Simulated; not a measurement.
# HfS₂ splits light in two

HfS₂ in the trigonal space group P3̄m1, with a = 3.595 Å and c = 5.944 Å. The program computed the response with PBEsol, for independent particles, on a mesh of 12 × 12 × 6 k-points with the bands interpolated in between.

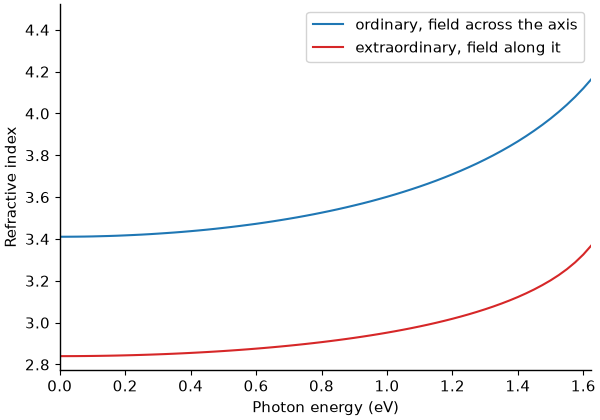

```
photon energy (eV)  ordinary  extraordinary  difference
                 0     3.411          2.840      −0.571
                 1     3.602          2.952      −0.650
```

In this calculation the crystal is optically negative below the gap: light polarised along the optic axis sees the lower index, and the difference far below the gap is −0.571. At 1.6 eV, just below the smallest vertical gap of 1.78 eV, it is −0.794. The run leaves out local fields, which act differently on the two directions, so the difference may come out otherwise with them.

Excitons, which would raise the index near the gap, are left out. The smallest gap of all, 0.93 eV, is indirect; the weak absorption that sets in there needs phonons and is missing here. Two errors of the gap work against each other: PBEsol as a rule makes it too small, and leaving out spin–orbit coupling, which is sizeable for Hf, as a rule makes it too large.

The run (SCF, optical response and bands, PBEsol, HfS2, 3 atoms, k-mesh 7×7×4, cutoff 420 eV, dense mesh 12×12×6) took 39 s on 4 threads of Arm Neoverse V2, shared host.
